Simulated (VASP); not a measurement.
# Driving VASP from ASE on PW, part 3 of 5

Do ASE scripts that read PW from different structure formats give one answer, and do several routes find one equilibrium volume? All runs use PBEsol. Left out of this account: 1 further run (self-consistent run: a reference on another mesh). The start is a cell from a database of measured crystal structures.

VASP 6.6.1; PBEsol; plane waves and PAW (P, W).

So far. Step 2 (Self-consistent run (PBEsol, through ASE)): The pressure is 15.79 GPa and the largest force 2.969 eV/Å, so the cell is not at a minimum at these settings. Step 3 (A single point (PBEsol, through ASE)): The energy lies +0.44 meV an atom from the first script, on another mesh.

## (4) Full relaxation (PBEsol, through ASE)

Properties are meant for the cell that this level of theory prefers, so cell and atoms are relaxed first (ISIF = 3) until forces and stress are small; EDIFFG sets the threshold.

run.py reads:

```python
import numpy as np
from ase.calculators.vasp import Vasp
from ase import Atoms

atoms = Atoms(['P', 'P', 'P', 'P', 'W', 'W', 'W', 'W'],
              cell=[[5.717, 0.0, 0.0], [0.0, 3.238, 0.0], [0.0, 0.0, 6.219]],
              scaled_positions=[[0.8, 0.75, 0.62], [0.2, 0.25, 0.38], [0.7, 0.25, 0.12], [0.3, 0.75, 0.88], [0.0, 0.75, 0.175], [0.0, 0.25, 0.825], [0.5, 0.25, 0.675], [0.5, 0.75, 0.325]],
              pbc=True)

calc = Vasp(
    xc='pbesol',
    pp='PBE',
    prec='Accurate',
    encut=400,
    ediff=1e-06,
    nelm=100,
    ismear=-1,
    sigma=0.05,
    lreal=False,
    algo='Normal',
    nbands=30,
    lasph=True,
    lorbit=11,
    lwave=False,
    lcharg=False,
    kpar=8,
    ibrion=2,
    nsw=60,
    isif=3,
    ediffg=-0.01,
    pp_version='64',
    setups={'P': '', 'W': ''},
    kpts=(5, 9, 5),
    gamma=True,
    txt='vasp.out',
)
atoms.calc = calc

print("energy (eV):", round(atoms.get_potential_energy(), 6))
print("Fermi level (eV):", round(calc.get_fermi_level(), 4))
print("forces (eV/A):")
print(np.round(atoms.get_forces(), 4))
print("stress (GPa, Voigt, tension positive):", np.round(atoms.get_stress() * 160.21766, 3))
print("cell (A, degrees):", np.round(atoms.cell.cellpar(), 4))
print("volume (A^3):", round(atoms.get_volume(), 4))
print("positions:")
print(np.round(atoms.get_scaled_positions(), 5))
```

PAW data sets: P and W (PBE family, release 64).

The run is started by

```
$ export ASE_VASP_COMMAND="mpirun -np 8 vasp_std"
$ python run.py
```

The program printed:

```text
energy (eV): -82.259747
Fermi level (eV): 9.5044
forces (eV/A):
[[-0.0019 -0.     -0.002 ]
 [ 0.0019  0.      0.002 ]
 [ 0.0019  0.     -0.002 ]
 [-0.0019 -0.      0.002 ]
 [ 0.0013  0.     -0.0005]
 [-0.0013 -0.      0.0005]
 [-0.0013 -0.     -0.0005]
 [ 0.0013  0.      0.0005]]
stress (GPa, Voigt, tension positive): [-0.048 -0.051 -0.051 -0.    -0.    -0.   ]
cell (A, degrees): [ 5.6832  3.2216  6.2205 90.     90.     90.    ]
volume (A^3): 113.8909
positions:
[[0.81905 0.75    0.56476]
 [0.18095 0.25    0.43524]
 [0.68095 0.25    0.06476]
 [0.31905 0.75    0.93524]
 [0.98693 0.75    0.18806]
 [0.01307 0.25    0.81194]
 [0.51307 0.25    0.68806]
 [0.48693 0.75    0.31194]]
```

The job ended after 3.3 min (8 MPI ranks of Intel Xeon Platinum 8488C (Sapphire Rapids), shared host; peak memory 2.4 GiB).

ASE turned this into the INCAR:

```
ENCUT = 400.000000
SIGMA = 0.050000
EDIFF = 1.00e-06
EDIFFG = -1.00e-02
ALGO = Normal
GGA = PS
PREC = Accurate
IBRION = 2
ISIF = 3
ISMEAR = -1
KPAR = 8
LORBIT = 11
NBANDS = 30
NELM = 100
NSW = 60
LASPH = .TRUE.
LCHARG = .FALSE.
LWAVE = .FALSE.
LREAL = .FALSE.
```

The KPOINTS that ASE wrote:

```
KPOINTS created by Atomic Simulation Environment
0
Gamma
5 9 5
0 0 0
```

vasp.out:

```text
[... set-up lines as in an earlier step ...]
 entering main loop
       N       E                     dE             d eps       ncg     rms          rms(c)
[... 14 cycles as in an earlier step ...]
   1 F= -.79709342E+02 E0= -.79692223E+02  d E =-.797093E+02
 curvature:   0.00 expect dE= 0.000E+00 dE for cont linesearch  0.000E+00
 trial: gam= 0.00000 g(F)=  0.177E+01 g(S)=  0.246E+01 ort = 0.000E+00 (trialstep = 0.100E+01)
 search vector abs. value=  0.423E+01
 bond charge predicted
       N       E                     dE             d eps       ncg     rms          rms(c)
DAV:   1    -0.808184719751E+02   -0.11091E+01   -0.13987E+02  2700   0.556E+01    0.223E+01
DAV:   2    -0.796526528503E+02    0.11658E+01   -0.49377E+00  3394   0.111E+01    0.143E+01
DAV:   3    -0.790141773373E+02    0.63848E+00   -0.11628E+00  3426   0.465E+00    0.290E+00
DAV:   4    -0.789917770533E+02    0.22400E-01   -0.87829E-02  3808   0.130E+00    0.616E-01
DAV:   5    -0.789917336586E+02    0.43395E-04   -0.44614E-03  3576   0.314E-01    0.205E-01
DAV:   6    -0.789917724045E+02   -0.38746E-04   -0.20133E-04  4104   0.649E-02    0.674E-02
DAV:   7    -0.789917743610E+02   -0.19565E-05   -0.22640E-05  3724   0.195E-02    0.134E-02
DAV:   8    -0.789917732900E+02    0.10710E-05   -0.69564E-06  3488   0.130E-02    0.474E-03
DAV:   9    -0.789917734289E+02   -0.13885E-06   -0.34632E-07  2046   0.315E-03
   2 F= -.78991773E+02 E0= -.78970324E+02  d E =0.717568E+00
[... from here on, the cycles between the ionic steps are left out ...]
   3 F= -.80522243E+02 E0= -.80504532E+02  d E =-.812901E+00
   4 F= -.81413665E+02 E0= -.81398322E+02  d E =-.891423E+00
   5 F= -.81541901E+02 E0= -.81525555E+02  d E =-.101966E+01
   6 F= -.82018097E+02 E0= -.81999450E+02  d E =-.476195E+00
   7 F= -.82025883E+02 E0= -.82007848E+02  d E =-.483981E+00
   8 F= -.82148070E+02 E0= -.82130971E+02  d E =-.122188E+00
   9 F= -.82152646E+02 E0= -.82135024E+02  d E =-.126764E+00
  10 F= -.82192910E+02 E0= -.82180115E+02  d E =-.402639E-01
  11 F= -.82211421E+02 E0= -.82197033E+02  d E =-.587745E-01
  12 F= -.82248314E+02 E0= -.82235338E+02  d E =-.368930E-01
  13 F= -.82261124E+02 E0= -.82249143E+02  d E =-.497034E-01
  14 F= -.82270920E+02 E0= -.82258703E+02  d E =-.979544E-02
  15 F= -.82270933E+02 E0= -.82258730E+02  d E =-.980830E-02
  16 F= -.82269190E+02 E0= -.82257039E+02  d E =0.174244E-02
  17 F= -.82271800E+02 E0= -.82259621E+02  d E =-.867577E-03
  18 F= -.82271800E+02 E0= -.82259620E+02  d E =-.867113E-03
  19 F= -.82271904E+02 E0= -.82259722E+02  d E =-.103849E-03
  20 F= -.82271915E+02 E0= -.82259732E+02  d E =-.115332E-03
 curvature:  -0.58 expect dE=-0.283E-04 dE for cont linesearch -0.728E-07
 trial: gam= 0.21652 g(F)=  0.421E-04 g(S)=  0.671E-05 ort = 0.522E-05 (trialstep = 0.835E+00)
 search vector abs. value=  0.612E-04
 bond charge predicted
       N       E                     dE             d eps       ncg     rms          rms(c)
DAV:   1    -0.822719331737E+02   -0.17328E-04   -0.44348E-03  2700   0.294E-01    0.326E-02
DAV:   2    -0.822719362675E+02   -0.30938E-05   -0.62036E-05  3678   0.405E-02    0.234E-02
DAV:   3    -0.822719352028E+02    0.10647E-05   -0.31223E-06  2926   0.889E-03    0.552E-03
DAV:   4    -0.822719353769E+02   -0.17404E-06   -0.39036E-07  1836   0.345E-03
  21 F= -.82271935E+02 E0= -.82259747E+02  d E =-.203612E-04
 trial-energy change:   -0.000020  1 .order   -0.000019   -0.000042    0.000003
 step:   0.7786(harm=  0.7786)  dis= 0.00058  next Energy=   -82.271934 (dE=-0.194E-04)
 reached required accuracy - stopping structural energy minimisation
```

OUTCAR, selected parts (step 4):

```text
 Found     45 irreducible k-points:

   NELECT =      44.0000    total number of electrons

 E-fermi :   9.5044

 k-point     1 :       0.0000    0.0000    0.0000
  band No.  band energies     occupation
    ...
     19       8.4392      2.00000
     20       8.5934      2.00000
     21       8.5939      2.00000
     22       8.8131      2.00000
     23       9.0543      1.99975
     24      10.0507      0.00004
     25      10.4720      0.00000
     26      10.7019      0.00000
     27      10.9093      0.00000
     28      11.3110      0.00000
    ...

 k-point     2 :       0.2000    0.0000    0.0000
  band No.  band energies     occupation
    ...
     19       8.2854      2.00000
     20       8.3458      2.00000
     21       8.4007      2.00000
     22       9.2971      1.96884
     23       9.4876      1.16707
     24      10.2056      0.00000
     25      10.2410      0.00000
     26      10.7205      0.00000
     27      10.9872      0.00000
     28      11.4029      0.00000
    ...

  Total        0.0343721      0.0363771      0.0363152      0.0000000      0.0000000      0.0000000
  in kB        0.4835344      0.5117397      0.5108696      0.0000000      0.0000000      0.0000000
  external PRESSURE =       0.5020479 kB  Pullay stress =       0.0000000 kB

  energy-cutoff  :      400.00
  volume of cell :      113.89
      direct lattice vectors                 reciprocal lattice vectors
     5.683157835  0.000000000  0.000000000     0.175958513 -0.000000000  0.000000000
     0.000000000  3.221596570  0.000000000    -0.000000000  0.310405098  0.000000000
     0.000000000  0.000000000  6.220540233     0.000000000  0.000000000  0.160757742

 POSITION                                       TOTAL-FORCE (eV/Angst)
 -----------------------------------------------------------------------------------
      4.65481      2.41620      3.51310        -0.001919     -0.000000     -0.001972
      1.02835      0.80540      2.70744         0.001919      0.000000      0.001972
      3.86993      0.80540      0.40283         0.001919      0.000000     -0.001972
      1.81323      2.41620      5.81771        -0.001919     -0.000000      0.001972
      5.60887      2.41620      1.16982         0.001253      0.000000     -0.000468
      0.07429      0.80540      5.05072        -0.001253     -0.000000      0.000468
      2.91587      0.80540      4.28009        -0.001253     -0.000000     -0.000468
      2.76729      2.41620      1.94045         0.001253      0.000000      0.000468
 -----------------------------------------------------------------------------------
    total drift:                               -0.000000     -0.000000     -0.000000

  FREE ENERGIE OF THE ION-ELECTRON SYSTEM (eV)
  ---------------------------------------------------
  free  energy   TOTEN  =       -82.2719353769 eV

  energy  without entropy=      -82.2475581662  energy(sigma->0) =      -82.25974677

 reached required accuracy - stopping structural energy minimisation

 total charge
# of ion       s       p       d       tot
------------------------------------------
    1        0.999   1.492   0.000   2.491
    2        0.999   1.492   0.000   2.491
    3        0.999   1.492   0.000   2.491
    4        0.999   1.492   0.000   2.491
    5        0.576   0.706   4.418   5.700
    6        0.576   0.706   4.418   5.700
    7        0.576   0.706   4.418   5.700
    8        0.576   0.706   4.418   5.700
--------------------------------------------------
tot          6.300   8.791  17.673  32.764

[... 8 parts as in an earlier step ...]

[... 5 further parts left out ...]
```

CONTCAR:

```
P  W
   1.00000000000000
     5.6831578350680099    0.0000000000000000    0.0000000000000000
     0.0000000000000000    3.2215965697390141    0.0000000000000000
     0.0000000000000000    0.0000000000000000    6.2205402325041126
  P               W
     4     4
Direct
     0.8190531103962839    0.7500000000000000    0.5647586857164982
     0.1809468896037161    0.2500000000000000    0.4352413142835018
     0.6809468896037161    0.2500000000000000    0.0647586857164984
     0.3190531103962840    0.7500000000000000    0.9352413142835018
     0.9869285322357961    0.7500000000000000    0.1880582399014240
     0.0130714677642039    0.2500000000000000    0.8119417600985760
     0.5130714677642039    0.2500000000000000    0.6880582399014240
     0.4869285322357961    0.7500000000000000    0.3119417600985759
```

The run keeps the 8 symmetry operations of its start, so it cannot find a distortion of lower symmetry.

Relaxation path:

```
step  energy less that of the first step (eV)  largest force (eV/Å)  pressure (GPa)  volume (Å³)
   1                                   0.0000                2.9690           15.79       115.12
   2                                   0.7176                0.9705          -29.07       140.37
   3                                  -0.8129                1.8266           -8.44       124.87
   4                                  -1.7043                1.1131           -4.46       120.91
   5                                  -1.8326                1.5912           -0.76       118.87
   6                                  -2.3088                0.8705            1.98       114.77
   7                                  -2.3165                0.8932            1.40       115.20
   8                                  -2.4387                0.3434           -5.22       117.04
   9                                  -2.4433                0.3593           -4.23       116.74
  10                                  -2.4836                0.4533            3.89       112.72
  11                                  -2.5021                0.4053            0.84       114.12
  12                                  -2.5390                0.2148            0.48       114.07
  13                                  -2.5518                0.1888            0.19       114.01
  14                                  -2.5616                0.0321           -0.76       114.24
  15                                  -2.5616                0.0342           -0.72       114.23
  16                                  -2.5598                0.0408            1.38       113.34
  17                                  -2.5625                0.0274            0.04       113.90
  18                                  -2.5625                0.0274            0.03       113.91
  19                                  -2.5626                0.0142           -0.01       113.91
  20                                  -2.5626                0.0124           -0.02       113.92
  21                                  -2.5626                0.0028            0.05       113.89
```

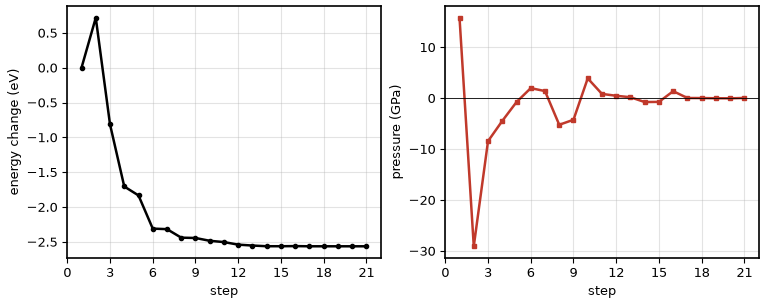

Energy and pressure along the relaxation.

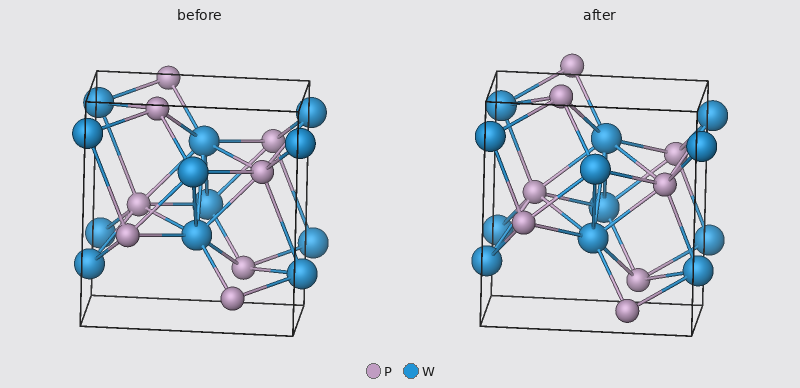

The structure before and after the relaxation, drawn at the same scale.

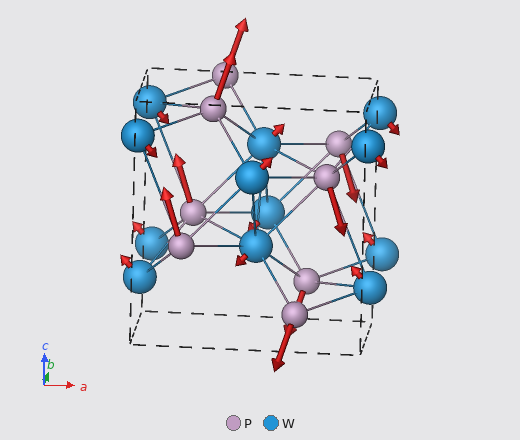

Displacements in the relaxation, exaggerated, measured against the changing cell; the longest in the cell stands for 0.36 Å. 1×2×1 cells are drawn. Some periodic images of atoms are drawn too.

```
conventional cell, symmetrised  before  after  change
                         a (Å)   5.717  5.683  -0.6 %
                         b (Å)   3.238  3.222  -0.5 %
                         c (Å)   6.219  6.221  +0.0 %
              volume (Å³/atom)   14.39  14.24  -1.1 %
```

The atoms that moved most (Å, as changes of fractional coordinates times the final cell):

```
atom      dx     dy      dz  length
  P2  -0.108  0.000   0.344   0.360
  P3  -0.108  0.000  -0.344   0.360
  P1   0.108  0.000  -0.344   0.360
  P4   0.108  0.000   0.344   0.360
  W6   0.074  0.000  -0.081   0.110
  W5  -0.074  0.000   0.081   0.110
  W7   0.074  0.000   0.081   0.110
  W8  -0.074  0.000  -0.081   0.110
```

The relaxed structure:

```cif
data_structure
_symmetry_space_group_name_H-M 'P 1'
_symmetry_Int_Tables_number 1
_cell_length_a 5.6832
_cell_length_b 3.2216
_cell_length_c 6.2205
_cell_angle_alpha 90.000
_cell_angle_beta 90.000
_cell_angle_gamma 90.000
_cell_volume 113.89
loop_
_atom_site_label
_atom_site_type_symbol
_atom_site_fract_x
_atom_site_fract_y
_atom_site_fract_z
_atom_site_occupancy
P1 P 0.81905 0.75000 0.56476 1
P2 P 0.18095 0.25000 0.43524 1
P3 P 0.68095 0.25000 0.06476 1
P4 P 0.31905 0.75000 0.93524 1
W5 W 0.98693 0.75000 0.18806 1
W6 W 0.01307 0.25000 0.81194 1
W7 W 0.51307 0.25000 0.68806 1
W8 W 0.48693 0.75000 0.31194 1
```

Numbers from this step:

| Property | Result |
| --- | --- |
| free energy (TOTEN) | -82.2719 eV |
| energy at zero smearing | -82.2597 eV |
| Fermi energy | 9.504 eV |
| pressure | 0.05020 GPa |
| SCF cycles over all ionic steps | 145 |

It ends with a largest force of 0.003 eV/Å and a pressure of 0.05 GPa.

(Continued in part 4 of 5.)

[Lines on the potential files, build, host, timing and source positions are cut from VASP's logs without a mark.]

[Logs are printed without paths, hosts, clocks, repeated set-up lines and the standing remarks that a program may print on its own settings, such as how far it seeks lower states.]

[Hosts, paths, dates, database ids (printed as entryN), source tags and the programs' standing remarks are cut or masked in the printed files.]

[A measured line is paired with the nearest computed mode of its activity, which favours agreement.]

[In band tables of VASP the shares of atoms and orbitals are scaled to a sum of 1 inside the atoms' spheres.]
